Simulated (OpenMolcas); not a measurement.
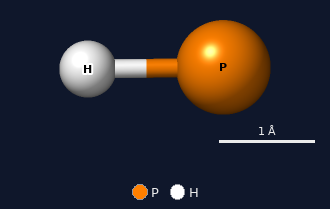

**Figure 1.** The structure as given in the input (ball-and-stick view, seen at a tilt). Bond lengths as drawn: H–P 1.43 Å.

## Run report: PH, geometry relaxation (part 1 of 4)

- system: PH, multiplicity 3, SMILES [PH]
- method: B3LYP/6-31G*, UKS (OpenMolcas 26.06)

The geometry comes from this level: PBE0-D4/def2-TZVP.

Output
```
--- Start Module: gateway ---

                                              &GATEWAY

                       available to each process: 1.9 GB of memory, 1 thread

 Basis Set     1 Label: P.6-31GS
 Basis set is read from library:.
 basistype.tbl is not found

 Basis Set     2 Label: H.6-31GS
 Basis set is read from library:.
 basistype.tbl is not found

++    Symmetry information:
      ---------------------

                    Character Table for C1

                             E
                    a        1  x, y, xy, Rz, z, xz, Ry, yz, Rx, I
--

++    Basis set information:
      ----------------------

      Basis set label: P.6-31GS.........

      Electronic valence basis set:
      ------------------
      Associated Effective Charge  15.000000 au
      Associated Actual Charge     15.000000 au
      Nuclear Model: Point charge

      Shell  nPrim  nBasis  Cartesian Spherical Contaminant
         s      16       4        X
         p      10       3        X
         d       1       1        X

      Basis set label: H.6-31GS.........

      Electronic valence basis set:
      ------------------
      Associated Effective Charge   1.000000 au
      Associated Actual Charge      1.000000 au
      Nuclear Model: Point charge

      Shell  nPrim  nBasis  Cartesian Spherical Contaminant
         s       4       2        X
--

++    Molecular structure info:
      -------------------------

                    ************************************************
                    **** Cartesian Coordinates / bohr, angstrom ****
                    ************************************************

     Center  Label                x              y              z                     x              y              z
        1      P1               0.000000       0.000000      -0.027609              0.000000       0.000000      -0.014610
        2      H2               0.000000       0.000000       2.671468              0.000000       0.000000       1.413680
--

            Nuclear Potential Energy              5.55745553 au

--- Stop Module: gateway /rc=_RC_ALL_IS_WELL_ ---

>>> EXPORT MOLCAS_MAXITER = 50

--- Start Module: seward ---

                                              &SEWARD

                       available to each process: 1.9 GB of memory, 1 thread

               SEWARD will generate:
                  Multipole Moment integrals up to order  2
                  Kinetic Energy integrals
                  Nuclear Attraction integrals (point charge)
                  One-Electron Hamiltonian integrals
                  Velocity integrals
                  Orbital angular momentum around (  0.0000   0.0000   0.0574 )
                  Velocity quadrupole around (  0.0000   0.0000   0.0574 )
                  Two-Electron Repulsion integrals

                   Integrals are discarded if absolute value <: 1.00E-14
                   Integral cutoff threshold is set to       <: 1.00E-16

            Nuclear Potential Energy              5.55745553 au

      Basis set specifications :
      Symmetry species         a
      Basis functions           21

--- Stop Module: seward /rc=_RC_ALL_IS_WELL_ ---
--- Module seward spent 1 second ---

--- Start Module: scf ---

                                                &SCF

                       available to each process: 1.9 GB of memory, 1 thread

++    Input section:
      --------------

      Header of the integral files:

      Cartesian coordinates in angstrom:
      -----------------------------------------------------
      No.  Label        X            Y            Z
      -----------------------------------------------------
       1   P1         0.00000000   0.00000000  -0.01461000
       2   H2         0.00000000   0.00000000   1.41368000
      -----------------------------------------------------
      Nuclear repulsion energy =    5.55745553
--

++    Orbital specifications:
      -----------------------

      Symmetry species               1
                                     a
      Frozen orbitals                0
      Start temperature = 0.500
      End temperature   = 0.010
      Temperature Factor= 0.460
      Deleted orbitals               0
      Total number of orbitals      21
      Number of basis functions     21
--

      Molecular charge                           0.000

      Numerical integration parameters
      --------------------------------
      Radial quadrature type:                         MHL
      Size of radial grid:                            75
      Lebedev angular grid:                           29
      Angular grid pruned with the crowding factor:  3.00E+00
                                 and fading factor:  6.00E+00
      Screening threshold for integral computation:   1.00E-11
      Radial quadrature accuracy:                     1.00E-25
      Maximum batch size:                             128
      AO values are stored on disk
      The same grid will be used for all iterations.

      DFT functional specifications
      -----------------------------
      Using Libxc version: 6.2.2
      Please cite the following reference:
      S. Lehtola, C. Steigemann, M. J.T. Oliveira, and M. A.L. Marques.,  SoftwareX 7, 1–5 (2018) doi:10.1016/j.softx.2017.11.002

      * B3LYP

++    Optimization specifications:
      ----------------------------

      SCF Algorithm: Conventional USCF
      D(i)-D(i-1) density differences are used
      Number of density matrices in core                 5
      Maximum number of NDDO SCF iterations            400
      Maximum number of HF SCF iterations              400
      Threshold for SCF energy change             1.00E-09
      Threshold for density matrix                1.00E-04
      Threshold for Fock matrix                   1.50E-04
      Threshold for linear dependence             1.00E-09
      Threshold at which DIIS is turned on        1.50E-01
      Maximum depth in the DIIS procedure                5
      Maximum depth in the BFGS Hessian update          30
      Threshold at which QNR/C2DIIS is turned on  7.50E-02
      Threshold for Norm(delta) (QNR/C2DIIS)      1.00E-03
      All orbitals punched on: UHFORB
--

      Input vectors read from INPORB
      Orbital file label: *Guess orbitals

++ Convergence information
                               UHF B3LYP      iterations: Energy and convergence statistics

Iter     Tot. B3LYP      One-elec.       Two-elec.     Energy      Max Dij or  Max Fij      DNorm      TNorm      AccCon     Time
         Energy          Energy          Energy        Change      Delta Norm                                                in Sec.
   1  -341.007263794  -499.708419445   153.143700125   0.00E+00    1.51E-01*   1.17E+00*    5.95E+00   8.92E+01   None         0.
   2  -340.825709251  -500.338073662   153.954908885   1.82E-01*   1.51E-01*   1.86E-14     4.20E+00   8.93E+01   EDIIS        0.
   3  -341.557456999  -502.414984045   155.300071519  -7.32E-01*   1.72E-01*   6.22E-02*    2.44E+00   8.98E+01   EDIIS        0.
   4  -341.781300390  -501.351435962   154.012680046  -2.24E-01*   1.96E-01*   6.59E-02*    1.45E+00   8.94E+01   EDIIS        0.
   5  -341.862833603  -502.749673976   155.329384847  -8.15E-02*   1.59E-01*   4.60E-02*    1.22E+00   8.99E+01   EDIIS        0.
   6  -341.873745499  -501.772595617   154.341394591  -1.09E-02*   1.30E-01*   3.52E-02*    5.34E-01   8.96E+01   EDIIS        0.
   7  -341.875399698  -502.524829850   155.091974625  -1.65E-03*   2.44E-02*   1.89E-02*    4.04E-01   8.98E+01   EDIIS        0.

       Fermi aufbau procedure completed!
      nOcc(alpha)=    9
      nOcc(beta) =    7

   8  -341.877061031  -502.134897600   154.700381043  -1.66E-03*   2.04E-03*   3.12E-03*    8.07E-02   8.97E+01   c2DIIS       0.
   9  -341.877138840  -502.207221306   154.772626940  -7.78E-05*   1.27E-03*   2.19E-04*    5.54E-03   8.97E+01   QNRc2DIIS    0.
  10  -341.877139190  -502.204795352   154.770200636  -3.50E-07*   9.23E-04    7.45E-05     1.89E-03   8.97E+01   QNRc2DIIS    0.
  11  -341.877139252  -502.206509119   154.771914341  -6.17E-08*   1.53E-04    2.74E-05     1.38E-03   8.97E+01   QNRc2DIIS    0.
  12  -341.877139257  -502.205765757   154.771170974  -5.12E-09*   5.21E-05    6.54E-06     3.12E-04   8.97E+01   QNRc2DIIS    0.
  13  -341.877139257  -502.205748793   154.771154010  -2.59E-10    1.81E-05    3.33E-06     9.23E-05   8.97E+01   QNRc2DIIS    0.

       Convergence after  13 Iterations
--

 *****************************************************************************************************************************
 *                                             SCF/KS-DFT Program, Final results                                             *
 *                                                       Final Results                                                       *
 *****************************************************************************************************************************

::    Total KS-DFT energy                            -341.8771392570
      One-electron energy                            -502.2057487933
      Two-electron energy                             154.7711540102
      Nuclear repulsion energy                          5.5574555261
      Kinetic energy (interpolated)                   340.7385159817
      Virial theorem                                    1.0033416336
      Total spin, S(S+1)                                2.0048354579
      Total spin, S                                     1.0016109542
      Max non-diagonal density matrix element           0.0000149481
      Max non-diagonal Fock matrix element              0.0000015495

      No orbitals printed
      No orbitals printed

++    Molecular charges:
      ------------------

      Mulliken charges per centre
      ---------------------------

                            P1                      H2
                     alpha        beta       alpha        beta
      Total        8.5222      6.4671      0.4778      0.5329
      Total             14.9893                  1.0107

      Charge            0.0107                 -0.0107

      Total electronic charge=   16.000000

      Total            charge=   -0.000000
--

++    Molecular orbitals:
      -------------------

      Title: Natural orbitals

      Molecular orbitals for symmetry species 1: a

          Orbital            1         2         3         4         5         6         7         8         9        10
          Energy          -77.0993   -6.5759   -4.7349   -4.7349   -4.7329   -0.3568   -0.5740   -0.1846   -0.1846    0.2278
          Occ. No.          2.0000    2.0000    2.0000    2.0000    2.0000    1.9997    1.9978    1.0000    1.0000    0.0022

        1 P1     1s         0.9980   -0.2685    0.0000   -0.0000   -0.0023    0.0096   -0.0720    0.0000    0.0000   -0.0069
        2 P1     1s         0.0074    1.0272   -0.0000    0.0000    0.0090   -0.0478    0.3317   -0.0000   -0.0000    0.0216
        3 P1     1s        -0.0269    0.0681   -0.0000    0.0000   -0.0010    0.1466   -0.7268    0.0000    0.0000    0.2691
        4 P1     1s         0.0039   -0.0212   -0.0000    0.0000   -0.0014    0.2394   -0.3325   -0.0000   -0.0000   -0.3023
        5 P1     2px        0.0000   -0.0000   -0.7434    0.6572   -0.0000    0.0000    0.0000   -0.0580   -0.2487   -0.0000
        6 P1     2px        0.0000    0.0000   -0.0204    0.0180    0.0000   -0.0000    0.0000    0.1573    0.6743    0.0000
        7 P1     2px       -0.0000   -0.0000    0.0059   -0.0052   -0.0000    0.0000   -0.0000    0.0978    0.4189   -0.0000
        8 P1     2py       -0.0000   -0.0000    0.6572    0.7434    0.0000   -0.0000    0.0000   -0.2487    0.0580    0.0000
        9 P1     2py       -0.0000    0.0000    0.0180    0.0204   -0.0000    0.0000   -0.0000    0.6743   -0.1573   -0.0000
       10 P1     2py        0.0000   -0.0000   -0.0052   -0.0059    0.0000   -0.0000    0.0000    0.4189   -0.0978    0.0000
       11 P1     2pz        0.0001    0.0062    0.0000   -0.0000   -0.9939    0.1878    0.0011    0.0000    0.0000    0.1280
       12 P1     2pz       -0.0000    0.0061   -0.0000    0.0000   -0.0230   -0.5000   -0.0028   -0.0000   -0.0000   -0.3775
       13 P1     2pz        0.0001    0.0007    0.0000    0.0000    0.0095   -0.1419    0.0357    0.0000    0.0000   -0.6439
       14 P1     d200       0.0055   -0.0112    0.0000   -0.0000    0.0002    0.0156    0.0099   -0.0000   -0.0000   -0.3036
       15 P1     d110       0.0000    0.0000   -0.0000   -0.0000   -0.0000   -0.0000   -0.0000    0.0000    0.0000   -0.0000
       16 P1     d101       0.0000   -0.0000   -0.0004    0.0003   -0.0000   -0.0000   -0.0000    0.0043    0.0185   -0.0000
       17 P1     d020       0.0055   -0.0112    0.0000   -0.0000    0.0002    0.0156    0.0099    0.0000   -0.0000   -0.3036
       18 P1     d011       0.0000   -0.0000    0.0003    0.0004   -0.0000   -0.0000   -0.0000    0.0185   -0.0043    0.0000
       19 P1     d002       0.0054   -0.0105    0.0000   -0.0000   -0.0002   -0.0454   -0.0045   -0.0000   -0.0000    0.1969
       20 H2     1s         0.0003    0.0011   -0.0000    0.0000    0.0049   -0.3065   -0.1133    0.0000    0.0000    0.2501
       21 H2     1s        -0.0003    0.0057    0.0000   -0.0000    0.0021   -0.3594   -0.0218    0.0000   -0.0000    0.7408

          Orbital           11        12        13        14        15        16        17        18        19        20
          Energy            0.6110    2.1599    0.4785    0.4795    0.6142    1.0123    1.1124    0.5015    0.5005    0.6779
          Occ. No.          0.0003    0.0000    0.0000    0.0000    0.0000    0.0000    0.0000    0.0000    0.0000    0.0000

        1 P1     1s         0.0189    0.1145   -0.0000   -0.0000   -0.0168   -0.1303   -0.0656   -0.0000    0.0000   -0.0000
        2 P1     1s        -0.0829   -0.5278   -0.0000    0.0000   -0.0381    0.3482    0.2556    0.0000    0.0000   -0.0000
        3 P1     1s         0.4049    4.9705   -0.0000    0.0000    0.2013   -4.5994   -2.8513    0.0000   -0.0000   -0.0000
        4 P1     1s         0.2055    0.8063    0.0000   -0.0000    1.2792    1.8209    1.1828   -0.0000    0.0000    0.0000
        5 P1     2px       -0.0000    0.0000   -0.2001    0.0070   -0.0000    0.0000    0.0000    0.1995    0.0057    0.0000
        6 P1     2px        0.0000   -0.0000    0.8697   -0.0305    0.0000   -0.0000   -0.0000   -0.8589   -0.0245   -0.0000
        7 P1     2px       -0.0000    0.0000   -0.9219    0.0323   -0.0000    0.0000    0.0000    0.8796    0.0251    0.0000
        8 P1     2py        0.0000   -0.0000   -0.0071   -0.1996    0.0000   -0.0000   -0.0000    0.0056   -0.2000    0.0000
        9 P1     2py       -0.0000    0.0000    0.0308    0.8673   -0.0000    0.0000    0.0000   -0.0242    0.8613   -0.0000
       10 P1     2py        0.0000   -0.0000   -0.0326   -0.9194    0.0000   -0.0000   -0.0000    0.0248   -0.8822    0.0000
       11 P1     2pz       -0.2495    0.0923    0.0000   -0.0000   -0.1207    0.0276    0.0931   -0.0000   -0.0000   -0.0000
       12 P1     2pz        0.9736   -0.4352   -0.0000    0.0000    0.5806   -0.1688   -0.3653    0.0000    0.0000    0.0000
       13 P1     2pz       -0.3308    1.2483    0.0000   -0.0000   -0.4372    0.5084    1.3599   -0.0000   -0.0000    0.0000
       14 P1     d200      -0.2636   -1.3898   -0.0000   -0.0000   -0.2003    0.7260    0.5976   -0.0000    0.0000    0.0000
       15 P1     d110      -0.0000    0.0000    0.0000    0.0000   -0.0000    0.0000   -0.0000    0.0000   -0.0000    1.0000
       16 P1     d101       0.0000   -0.0000    0.6943   -0.0246    0.0000   -0.0000   -0.0000    0.7187    0.0202   -0.0000
       17 P1     d020      -0.2636   -1.3898    0.0000   -0.0000   -0.2003    0.7260    0.5976    0.0000   -0.0000   -0.0000
       18 P1     d011       0.0000    0.0000    0.0244    0.6963    0.0000    0.0000    0.0000    0.0205   -0.7168   -0.0000
       19 P1     d002       0.3464   -1.1566    0.0000   -0.0000   -0.4825    0.8947    0.8810    0.0000    0.0000    0.0000
       20 H2     1s        -0.5873    0.0505   -0.0000    0.0000    0.7515   -0.4983    0.8817    0.0000    0.0000    0.0000
       21 H2     1s        -0.3368   -1.1470   -0.0000    0.0000   -0.9127   -0.0564   -2.2023   -0.0000   -0.0000   -0.0000

          Orbital           21
          Energy            0.6779
          Occ. No.          0.0000

        1 P1     1s         0.0000
        2 P1     1s         0.0000
        3 P1     1s         0.0000
        4 P1     1s         0.0000
        5 P1     2px        0.0000
        6 P1     2px       -0.0000
        7 P1     2px        0.0000
        8 P1     2py        0.0000
        9 P1     2py       -0.0000
       10 P1     2py        0.0000
       11 P1     2pz       -0.0000
       12 P1     2pz        0.0000
       13 P1     2pz        0.0000
       14 P1     d200       0.5000
       15 P1     d110      -0.0000
       16 P1     d101       0.0000
       17 P1     d020      -0.5000
       18 P1     d011       0.0000
       19 P1     d002       0.0000
       20 H2     1s         0.0000
       21 H2     1s        -0.0000
--

++    Molecular properties:
      ---------------------

      Charge (e):
                      =   -0.0000
      Dipole Moment (debye):
      Origin of the operator (angstrom)=    0.0000    0.0000    0.0304
                   X=  6.7562E-17               Y=  1.4118E-17               Z=  6.6634E-01           Total=  6.6634E-01
      Quadrupole Moment (debye*angstrom):
      Origin of the operator (angstrom)=    0.0000    0.0000    0.0304
                  XX= -1.4111E+01              XY=  4.3306E-15              XZ= -3.7301E-16              YY= -1.4111E+01
                  YZ= -1.4894E-16              ZZ= -1.3865E+01
      In traceless form (debye*angstrom)
                  XX= -1.2294E-01              XY=  6.4959E-15              XZ= -5.5952E-16              YY= -1.2294E-01
                  YZ= -2.2341E-16              ZZ=  2.4588E-01
--

--- Stop Module: scf /rc=_RC_ALL_IS_WELL_ ---
--- Module scf spent 2 seconds ---

--- Start Module: slapaf ---

                                              &SLAPAF

                       available to each process: 1.9 GB of memory, 1 thread

--- Stop Module: slapaf /rc=_RC_INVOKED_OTHER_MODULE_ ---

--- Start Module: alaska ---

                                              &ALASKA

                       available to each process: 1.9 GB of memory, 1 thread

                     Threshold for contributions to the gradient: 1.000E-07

                    ********************************************
                    * Symmetry Adapted Cartesian Displacements *
                    ********************************************

           Irreducible representation : a
           Basis function(s) of irrep: x, y, xy, Rz, z, xz, Ry, yz, Rx, I

 Basis Label        Type   Center Phase
   1   P1           x         1     1
   2   P1           y         1     1
   3   P1           z         1     1
   4   H2           x         2     1
   5   H2           y         2     1
   6   H2           z         2     1

                     No automatic utilization of translational and rotational invariance of the energy is employed.

 Rotational correction to the DFT gradient is turned off due to close-to-degeneracy problems!

 DFT contribution computed for a moving grid.

 Conventional ERI gradients!

 **************************************************
 *              Molecular gradients               *
 **************************************************

  Irreducible representation: a
 ------------------------------------------------------------------------------------------
                              X                       Y                       Z
```

Run time: the OpenMolcas run behind this (2 atoms in its input) took 23 s of wall time on one thread of AMD EPYC 7R43 (Zen 3). Command: `pymolcas job.inp > job.log`. The host was shared with other jobs.
